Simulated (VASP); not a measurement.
# Neighbours in LaRu₂Ge₂, shell by shell

LaRu₂Ge₂ (space group I4/mmm, No. 139); a = 4.271 Å and c = 10.045 Å. This is the relaxed structure, by PBEsol in VASP.

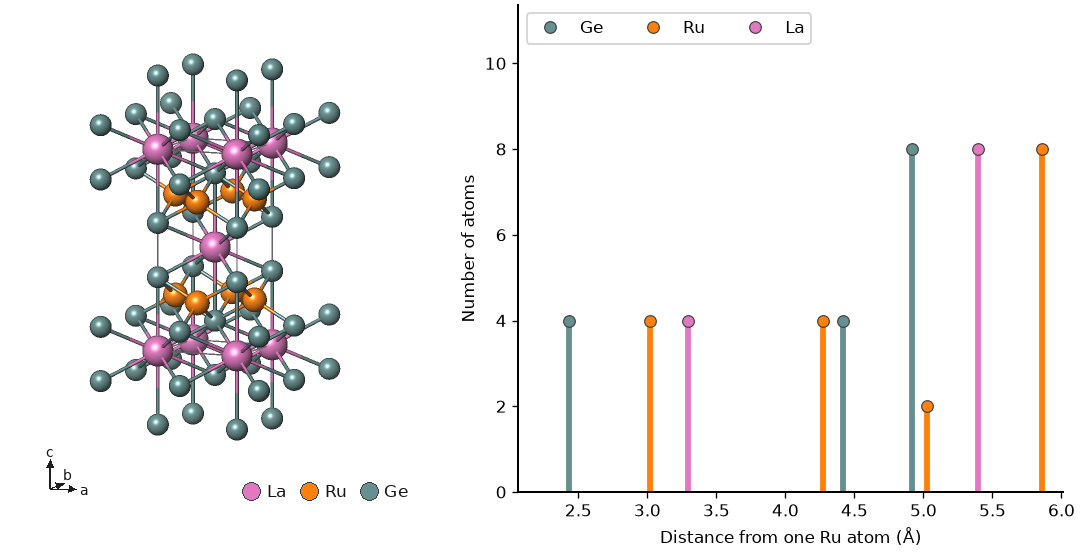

Counting outward from one Ru, the atoms come in shells: 4 Ge at 2.43 Å, 4 Ru at 3.02 Å, 4 La at 3.30 Å and 4 Ru at 4.27 Å. A pair distribution function has its peaks at these distances, each broadened by the atoms' motion. The nearest other Ru atoms lie 3.02 Å away, 1.24 times as far as the first shell.

```
distance (Å)  element  atoms
       2.430       Ge      4
       3.020       Ru      4
       3.297       La      4
       4.271       Ru      4
       4.414       Ge      4
       4.914       Ge      8
       5.023       Ru      2
       5.395       La      8
       5.861       Ru      8
```

The structure is taken as given: this run doesn't tell whether it is the form that the compound takes at room conditions.

Measured cost: 14 min on 8 MPI ranks of Intel Xeon Platinum 8259CL at 2.50GHz (Skylake/Cascade Lake), shared host (VASP, cell relaxation, PBEsol, LaGe2Ru2, 5 atoms, k-mesh 10×10×10, cutoff 600 eV).
